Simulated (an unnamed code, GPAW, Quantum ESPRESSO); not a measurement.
**Bands by layer and vacuum level of bilayer T-TaS2**

How far below the vacuum do the levels of bilayer T-TaS2 lie, and where along the normal do they sit? The plain 1×1 cell leaves out the charge-density wave that the real sheet forms. Spin–orbit coupling is left out of the bands unless a step names it.

Calculated with the unnamed code, Quantum ESPRESSO 7.5 and GPAW 26.7.0; DFT, PBEsol, plane-wave PAW, default files, scalar-relativistic, in the first sound run; inputs show where later runs differ.

The database entry behind the starting cell has ideal inner coordinates that were not refined, so it need not match the best structure at ambient conditions.

## Step 1: Set-up

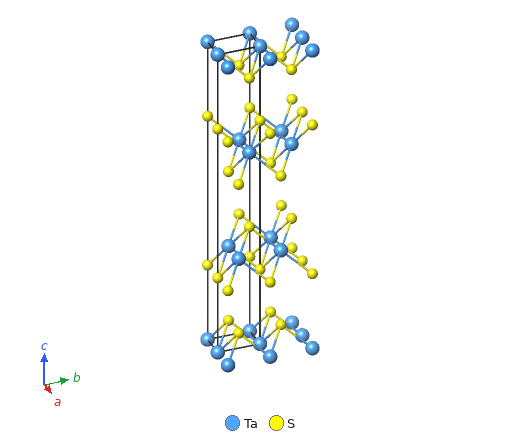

The starting structure, seen slightly off an axis (tantalum blue, sulfur yellow). 2×2×1 cells are drawn. This picture shows the conventional cell, with its axes. Bonds to atoms that aren't drawn are left out. Some periodic images of atoms are drawn too.

## Step 2: The crystal that the slab is cut from

The crystal itself, as given and without relaxation, is the reference for what the surface changes.

input.yaml

```yaml
crystal:
  lattice:
    - [1.66, 0.9584014469, 6.0966666667]
    - [-1.66, 0.9584014469, 6.0966666667]
    - [0.0, -1.9168028937, 6.0966666667]
  atoms:
    - { symbol: Ta, position: [0.0, 0.0, 0.0] }
    - { symbol: S, position: [0.75, 0.75, 0.75] }
    - { symbol: S, position: [0.25, 0.25, 0.25] }
kpoints:
  mp_grid: { grid: [8, 8, 8] }
scf:
  occupations: { method: fermi_dirac, width: 0.02 }
  n_extra_bands: 4
hamiltonian:
  xc: pbesol
  pseudopotentials: { kind: paw }
output:
  forces: true
  stress: true
```

Started as:

```bash
dft run input.yaml --threads 8 --pin off --max-ram 14336MiB --backend cpu --events-out ev --progress --plain --runs-dir out
```

Numbers of over 12 decimals in the logs are rounded to 6 here.

The log of the run:

```text
basis.fft_grid_basis auto: the FFT boxes are laid along the combinations [[1, 0, -1], [0, 1, -1], [0, 0, 1]] of the cell's own vectors, 3.320, 3.320 and 6.391 Å long. The dense box has 24×24×45 points. Along the cell's own vectors, as sized, it would have 45×45×45, 3.52 times as many. Of the 12 symmetry operations that the crystal satisfies within crystal.symmetry.tolerance (time reversal apart; of a slab, those that [...]
scf.n_extra_bands = 4 over 13 filled bands (N_el = 25.0): the run solves 17 bands
Engine: dft, x86_64-unknown-linux-gnu
Pseudopotentials: kind: paw
Pseudopotential: Ta, paw, valence charge 13, recommended cutoff 420 eV (normal), Ta.paw
Pseudopotential: S, paw, valence charge 6, recommended cutoff 420 eV (normal), S.paw
Functional definition: PBEsol
  exchange = pbesol_x
  correlation = pbesol_c
Crystal: 3 atoms, lattice volume = 58.197 Å³
Basis set: ecut = 420 eV, 1161 PW (Γ), FFT grids on a1−a3, a2−a3, a3, exchange–correlation on 48×48×90 points (8 copies of the dense FFT grid, shifted against one another)
Bands: 17, of which v1, the nominal top of the filled ones, is band 13 counted from 1 (12 counted from 0)
Symmetry: 12 space group operations
Space group: R-3m (ITA 166), of the structure as read, at distance tolerance 3.9e-5 Å
k-points: 65 of 512
Non-local potential: Ta, projectors of the file, l = 0: 3, l = 1: 2, l = 2: 2, l = 3: 1
Non-local potential: S, projectors of the file, l = 0: 2, l = 1: 2, l = 2: 2
PAW form: soft (Blöchl's): semilocal exchange-correlation on the pseudo side does not see the compensation charge
PAW frozen core: Ta, regenerated for the run's functional, and the local potential with it (the file was generated under x = pbe(κ = 0.804, μ = 0.219515), c = pbe(β = 0.066725))
PAW frozen core: S, regenerated for the run's functional, and the local potential with it (the file was generated under x = pbe(κ = 0.804, μ = 0.219515), c = pbe(β = 0.066725))
PAW one-centre angular grid: Ta, 590 points (default); XC on 64 Gauss nodes
PAW one-centre angular grid: S, 110 points (default); XC on 64 Gauss nodes
Initial density: superposition of atomic densities (neutral atoms: chi_scale 0, normalization atom), corrected by the library's trained network
Initial wavefunctions: pseudopotential atomic-orbital guess
Functional: x = pbesol(κ = 0.804, μ = 0.123457), c = pbesol(β = 0.046)
SCF iter   1: F=—  HF=-11579.545175 eV  |F-HF|=—  |Δ(HF+E_count)|=         —  Δρ=5.44e-3  dr2=2.91e-2  ethr=1.77e-3  ⟨swp⟩=6.0  Hψ=6525  notcnv=0
preconditioner: auto → LDOS  [metal: Δε(μ)=0.032 eV  Ē_g=8.812 eV  σ=0.020 eV  W_gap=0.36  n_scr=16 (ndim 8)  ℏωp=20.1 eV  f_vac=0.019  D(μ)=2.34/eV (n_scr^D=22)  β→1.0]
SCF iter   2: F=—  HF=-11579.539477 eV  |F-HF|=—  |Δ(HF+E_count)|=   5.70e-3  Δρ=2.13e-3  dr2=2.90e-3  ethr=1.16e-4  ⟨swp⟩=2.1  Hψ=2266  notcnv=0  defer=10
SCF iter   3: F=—  HF=-11579.539084 eV  |F-HF|=—  |Δ(HF+E_count)|=   3.92e-4  Δρ=9.17e-4  dr2=6.41e-4  ethr=1.16e-5  ⟨swp⟩=2.0  Hψ=1932  notcnv=0  defer=10
SCF iter   4: F=—  HF=-11579.538900 eV  |F-HF|=—  |Δ(HF+E_count)|=   1.84e-4  Δρ=3.07e-4  dr2=1.06e-4  ethr=2.56e-6  ⟨swp⟩=2.0  Hψ=1571  notcnv=0  defer=10
SCF iter   5: F=—  HF=-11579.538881 eV  |F-HF|=—  |Δ(HF+E_count)|=   1.95e-5  Δρ=6.13e-5  dr2=2.90e-6  ethr=4.25e-7  ⟨swp⟩=2.3  Hψ=1639  notcnv=0  defer=10
SCF iter   6: F=—  HF=-11579.538862 eV  |F-HF|=—  |Δ(HF+E_count)|=   1.89e-5  Δρ=9.27e-6  dr2=1.04e-7  ethr=1.16e-8  ⟨swp⟩=2.5  Hψ=1634  notcnv=0  defer=10
SCF iter   7: F=-11579.538862 eV  HF=-11579.538862 eV  |F-HF|=7.28e-11  |Δ(HF+E_count)|=   7.85e-9  Δρ=1.32e-6  dr2=7.03e-10  ethr=4.00e-10  ⟨swp⟩=4.3  Hψ=3580  notcnv=0
SCF 1 converged in 7 iterations: F = -11579.538862 eV  dr2 = 7.03e-10
  greatest PAW one-centre occupation: 1.000 electrons in one spin orbital (limit 2), on the Ta atom at site 0 (counted from 0), in its partial waves of l = 0
SCF converged after 7 iterations
Free energy (F): -11579.538862 eV
Harris-Foulkes:  -11579.538862 eV  (|F-HF|=7.28e-11)
Internal energy: -11579.535980 eV  (E = F + TS)
E sigma→0 (E₀):  -11579.537421 eV
Entropy (-TS):   -0.002882 eV (-0.961 meV/atom)
Fermi energy:    10.147803 eV
--- Per-component energies (eV) ---
  E_band       = -195.322005
  E_kinetic    = 581.151224
  E_local      = -1481.812656  (includes V_loc(G=0)·N_el)
  E_nonlocal   = 74.365446
  E_hartree    = 568.034878
  E_xc         = -410.133032
  E_vxc        = -379.702480  (∫ρ·V_xc dr)
  E_paw        = -9441.000510  (= ΣΔE_a)
  E_vpaw       = -125.393507  (= ΣTr[D̂ρ^β])
  E_aug_tail   = 0.000141  (compensation charges beyond the density's cutoff)
  E_ewald      = -1470.479015
  E_core_change = 0.337545  (= ΣΔE_core)
  E_smearing   = -0.002882  (= −TS)
  E_closure    = -0.000000  (closes the sum)
  Σ components = -11579.538862   (vs F -11579.538862, Δ=0.00e0)
--- Forces (eV/Å), atoms counted from 1 ---
  atom   1  Ta    -0.00000000    -0.00000000    -0.00000000
  atom   2  S      0.00000000     0.00000000     0.25478507
  atom   3  S     -0.00000000    -0.00000000    -0.25478507
  max |Σ_I F_I| component: 1.11e-16 eV/Å
--- Stress (GPa, compression-positive) ---
        1.066152       0.000000       0.000000
        0.000000       1.066152       0.000000
        0.000000       0.000000       2.071229
  P = ⅓ Tr σ = 1.4012 GPa (14.012 kbar)
```

Run time: 0.7 s. Hardware: 8 threads of AMD EPYC 7B13 (Zen 3), shared host; peak memory 0.45 GiB.

This run has no spin polarisation although its electron count is odd.

This step gave:

* free energy: -11579.5389 eV
* energy at zero smearing: -11579.5374 eV
* smearing term TS: 0.002882 eV
* Fermi energy: 10.15 eV
* symmetry operations: 12
* pressure: 1.401 GPa

The largest force, 0.25 eV/Å, shows that the atoms would still move at this level, mesh and basis.

## Step 3: Relaxing the atoms

System of this step: TaS2. The cell holds 6 atoms: 4 S and 2 Ta. Cell: a = 3.320 Å, b = 3.320 Å, c = 24.145 Å, α = 90.0°, β = 90.0°, γ = 120.0°. It derives from TaS2. How the cell was made: sheets cut from a layered crystal; 2 sheets. Regions: L1, 1 atom (1 S); L2, 1 atom (1 Ta); L3, 1 atom (1 S); rest, 3 atoms (2 S and 1 Ta). Vacuum lies along c.

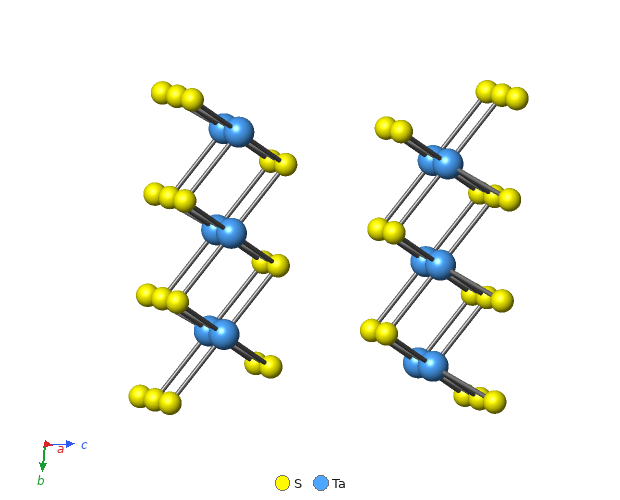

The cell of this step (sulfur yellow, tantalum blue). Bonds to atoms that aren't drawn are left out. 2×3×1 cells are drawn. Some periodic images of atoms are drawn too.

The cut or typed positions aren't at rest, and spectra shift with geometry, so the relaxation comes first. A dispersion term is on, which sets the spacing of the sheets.

input.yaml

```yaml
crystal:
  lattice:
    - [3.32, 0.0, 0.0]
    - [-1.66, 2.875204341, 0.0]
    - [0.0, 0.0, 24.1450000001]
  atoms:
    - { symbol: S, position: [0.0, 0.0, 0.689376683] }
    - { symbol: Ta, position: [0.333333333, 0.666666667, 0.626251122] }
    - { symbol: S, position: [0.666666667, 0.333333333, 0.563125561] }
    - { symbol: S, position: [0.333333333, 0.666666667, 0.436874439] }
    - { symbol: Ta, position: [0.666666667, 0.333333333, 0.373748878] }
    - { symbol: S, position: [0.0, 0.0, 0.310623317] }
kpoints:
  mp_grid: { grid: [6, 6, 1] }
scf:
  occupations: { method: fermi_dirac, width: 0.02 }
  n_extra_bands: 8
hamiltonian:
  xc: pbesol
  pseudopotentials: { kind: paw }
  dispersion: d3bj
output:
  forces: true
  write_potential: true
  volumetric_format: []
relax:
  f_tol: 0.03
  max_steps: 45
```

The log of the run:

```text
[...]
Crystal: 6 atoms, lattice volume = 230.480 Å³
Basis set: ecut = 420 eV, 4557 PW (Γ), exchange–correlation on 48×48×324 points (8 copies of the dense FFT grid, shifted against one another)
Bands: 33, of which v1, the nominal top of the filled ones, is band 25 counted from 1 (24 counted from 0)
Symmetry: 12 space group operations
[...]
k-points: 7 of 36
[...]
SCF iter   1: F=—  HF=-23160.788458 eV  |F-HF|=—  |Δ(HF+E_count)|=         —  Δρ=5.11e-3  dr2=1.27e-1  ethr=1.77e-3  ⟨swp⟩=9.0  Hψ=1257  notcnv=0  defer=1
[...]
SCF iter   6: F=-23160.766511 eV  HF=-23160.766513 eV  |F-HF|=2.25e-6  |Δ(HF+E_count)|=   8.56e-6  Δρ=3.47e-5  dr2=5.79e-6  ethr=4.50e-8  ⟨swp⟩=13.7  Hψ=2351  notcnv=0
SCF 1 converged in 6 iterations: F = -23160.766511 eV  dr2 = 5.79e-6
[...]
relax step   1: F+E_penalty+E_count = -23160.76651116 eV  Δ(F+E_penalty+E_count) = +0.000e0 eV  max|allowed force component| = 1.901e-1 eV/Å  Δτ_max = 0.0000 Å  (6 SCF iters, dr2 threshold 2.25e-5 eV, accepted)
[...]
iter 1 solved again at ethr=7.48e-4 eV; its pass at ethr=3.10e-3 eV (dr2=3.74e-1 eV) is discarded
[...]
SCF iter   9: F=-23160.809770 eV  HF=-23160.809770 eV  |F-HF|=6.84e-7  |Δ(HF+E_count)|=   2.20e-7  Δρ=2.05e-5  dr2=1.55e-6  ethr=4.52e-9  ⟨swp⟩=10.9  Hψ=2018  notcnv=0
SCF 2 converged in 9 iterations: F = -23160.809770 eV  dr2 = 1.55e-6
relax step   2: F+E_penalty+E_count = -23160.80976979 eV  Δ(F+E_penalty+E_count) = -4.326e-2 eV  max|allowed force component| = 1.752e-1 eV/Å  Δτ_max = 0.1960 Å  (9 SCF iters, dr2 threshold 2.26e-6 eV, accepted)
SCF iter   1: F=—  HF=-23160.812759 eV  |F-HF|=—  |Δ(HF+E_count)|=         —  Δρ=5.32e-4  dr2=1.45e-3  ethr=1.35e-5  ⟨swp⟩=3.7  Hψ=626  notcnv=0  defer=14
[...]
SCF iter   5: F=-23160.812492 eV  HF=-23160.812492 eV  |F-HF|=1.29e-7  |Δ(HF+E_count)|=   4.27e-6  Δρ=1.46e-5  dr2=8.12e-7  ethr=3.84e-9  ⟨swp⟩=11.0  Hψ=2133  notcnv=0
SCF 3 converged in 5 iterations: F = -23160.812492 eV  dr2 = 8.12e-7
relax step   3: F+E_penalty+E_count = -23160.81249235 eV  Δ(F+E_penalty+E_count) = -2.723e-3 eV  max|allowed force component| = 3.315e-2 eV/Å  Δτ_max = 0.0116 Å  (5 SCF iters, dr2 threshold 1.92e-6 eV, accepted)
SCF iter   1: F=—  HF=-23160.812610 eV  |F-HF|=—  |Δ(HF+E_count)|=         —  Δρ=1.80e-4  dr2=8.68e-5  ethr=3.11e-6  ⟨swp⟩=2.0  Hψ=482  notcnv=0  defer=14
[...]
SCF iter   6: F=-23160.812577 eV  HF=-23160.812577 eV  |F-HF|=1.66e-8  |Δ(HF+E_count)|=   5.45e-8  Δρ=1.85e-6  dr2=4.08e-8  ethr=2.00e-10  ⟨swp⟩=11.3  Hψ=1721  notcnv=0
SCF 4 converged in 6 iterations: F = -23160.812577 eV  dr2 = 4.08e-8
relax step   4: F+E_penalty+E_count = -23160.81257694 eV  Δ(F+E_penalty+E_count) = -8.459e-5 eV  max|allowed force component| = 6.204e-3 eV/Å  Δτ_max = 0.0033 Å  (6 SCF iters, accepted)
NSCF: frozen V_eff on 7 k-points
the band table was solved once a step of the walk had ended and its energy, with any forces and stress, was formed, with the checks that follow a solve (1341 applications of the Hamiltonian). They found nothing against the state; the energy, forces and stress were not computed again (output.eigenvalues in the input reference)
WARN: The input density's exchange-correlation potential varies sharply where the density is thin. Do not read a vacuum level from v_tot or v_xc, or from such a field of the output density. On a cell that repeats whose density bears no net charge and no dipole along the vacuum's axis use v_es (v_loc + v_h of the components); under efield.dipole_correction with no amplitude use v_es + v_field, which holds any external [...]
SCF converged after 6 iterations
Free energy (F): -23160.812577 eV
[...]
Internal energy: -23160.799798 eV  (E = F + TS)
E sigma→0 (E₀):  -23160.806187 eV
Entropy (-TS):   -0.012779 eV (-2.130 meV/atom)
Fermi energy:    2.637998 eV
[...]
--- Forces (eV/Å), atoms counted from 1 ---
  atom   1  S      0.00000000    -0.00000000     0.00376265
  atom   2  Ta    -0.00000000    -0.00000000    -0.00620413
  atom   3  S      0.00000000    -0.00000000     0.00264772
  atom   4  S      0.00000000     0.00000000    -0.00264772
  atom   5  Ta    -0.00000000     0.00000000     0.00620413
  atom   6  S     -0.00000000     0.00000000    -0.00376265
  max |Σ_I F_I| component: 5.78e-18 eV/Å
--- Band table (eV; the first three rows and the last of 7) ---
  k-point 0: bands = [... 21 lower, 1.9334, 2.0695, 2.0695, 2.7620, 2.7620, 2.7873, 2.7873, 2.8667, ... 4 higher]
  k-point 1: bands = [... 21 lower, 0.9333, 1.0072, 1.0674, 2.4201, 2.6237, 3.7071, 3.8197, 3.9326, ... 4 higher]
  k-point 2: bands = [... 21 lower, 0.1678, 0.5615, 0.7453, 1.5455, 1.9224, 4.6626, 4.7126, 4.8149, ... 4 higher]
  k-point 6: bands = [... 21 lower, -0.9638, -0.4470, -0.4470, 3.9907, 4.1051, 4.1051, 4.3326, 4.3326, ... 4 higher]
--- Relaxed structure (4 steps of the walk, 4 accepted, 0 SCFs on fresh bases) ---
  F+E_penalty+E_count = -23160.81257694 eV   max|allowed force component| = 6.204e-3 eV/Å
  atoms:
    - { symbol: S, position: [0, 0, 0.681926] }
    - { symbol: Ta, position: [0.333333, 0.666667, 0.618308] }
    - { symbol: S, position: [0.666667, 0.333333, 0.555156] }
    - { symbol: S, position: [0.333333, 0.666667, 0.444844] }
    - { symbol: Ta, position: [0.666667, 0.333333, 0.381692] }
    - { symbol: S, position: [0, 0, 0.318074] }
```

Run time: 2.6 s. Hardware: 8 threads; peak memory 0.68 GiB; 15 s of CPU time.

Step by step:

| step | energy less that of the first step (eV) | largest force component (eV/Å) |
| --- | --- | --- |
| 1 | 0.0000 | 0.1901 |
| 2 | -0.0433 | 0.1752 |
| 3 | -0.0460 | 0.0332 |
| 4 | -0.0461 | 0.0062 |

The run keeps the 12 symmetry operations that it works with, so distortions that break them were not tested.

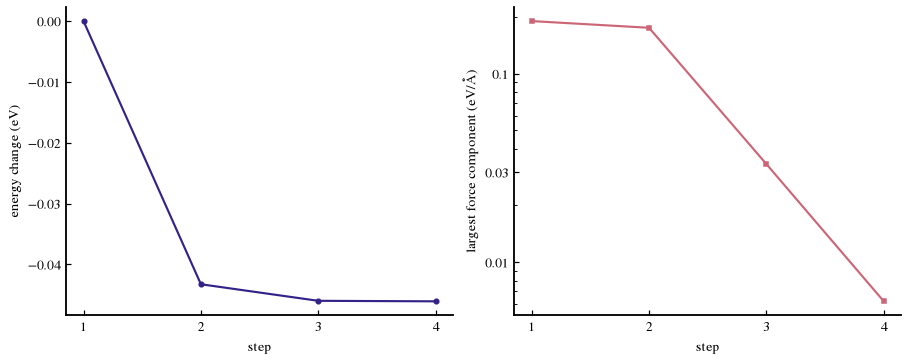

Energy and largest force along the relaxation.

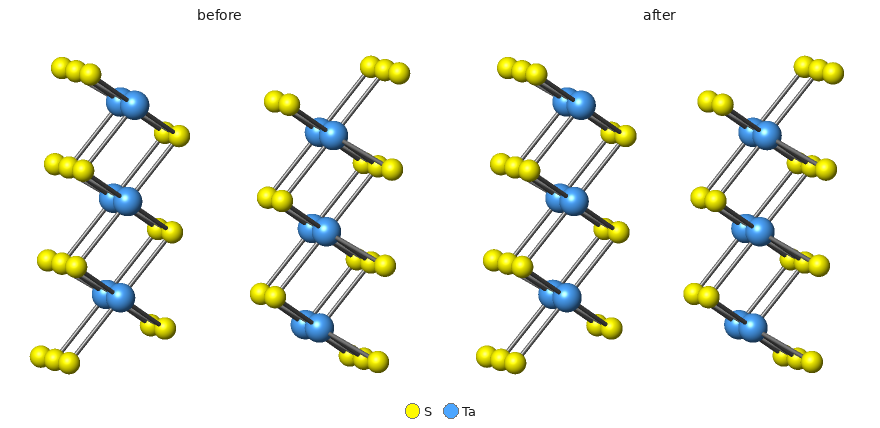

Before and after, at one scale. Bonds to atoms that aren't drawn are left out.

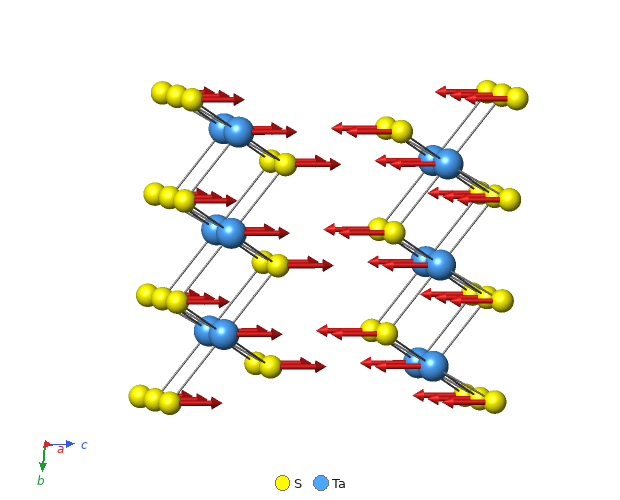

Displacements in the relaxation, exaggerated; the longest in the cell stands for 0.19 Å. Bonds to atoms that aren't drawn are left out. 2×3×1 cells are drawn. Some periodic images of atoms are drawn too.

The atoms that moved most (Å):

| atom | dx | dy | dz | length |
| --- | --- | --- | --- | --- |
| S3 | 0.000 | 0.000 | -0.192 | 0.192 |
| S4 | 0.000 | 0.000 | 0.192 | 0.192 |
| Ta2 | 0.000 | 0.000 | -0.192 | 0.192 |
| Ta5 | 0.000 | 0.000 | 0.192 | 0.192 |
| S6 | 0.000 | 0.000 | 0.180 | 0.180 |
| S1 | 0.000 | 0.000 | -0.180 | 0.180 |

Final coordinates:

```xyz
6
Lattice="3.3200 0.0000 0.0000 -1.6600 2.8752 0.0000 0.0000 0.0000 24.1450" Properties=species:S:1:pos:R:3
S     0.0000    0.0000   16.4651
Ta    0.0000    1.9168   14.9290
S     1.6600    0.9584   13.4042
S     0.0000    1.9168   10.7408
Ta    1.6600    0.9584    9.2160
S     0.0000    0.0000    7.6799
```

Numbers from this step:

```yaml
free_energy: -23160.8126 eV
energy_at_zero_smearing: -23160.8062 eV
smearing_term_ts: 0.01278 eV
fermi_energy: 2.638 eV
work_function_upper_face: 5.119 eV
work_function_lower_face: 5.119 eV
```

The relaxation ends 7.7 meV an atom lower, with a largest force component of 0.0062 eV/Å.

(Part 1 of 7 ends here.)

[Logs are printed without paths, hosts, clocks, repeated set-up lines and the standing remarks that a program may print on its own settings, such as how far it seeks lower states.]

[Hosts, paths, dates, database ids (printed as entryN), source tags and the programs' standing remarks are cut or masked in the printed files.]

[Maps of the electrostatic potential energy from the unnamed code leave out the sawtooth potential of an applied field or a dipole correction, so their vacuum need not be flat; work functions include it.]
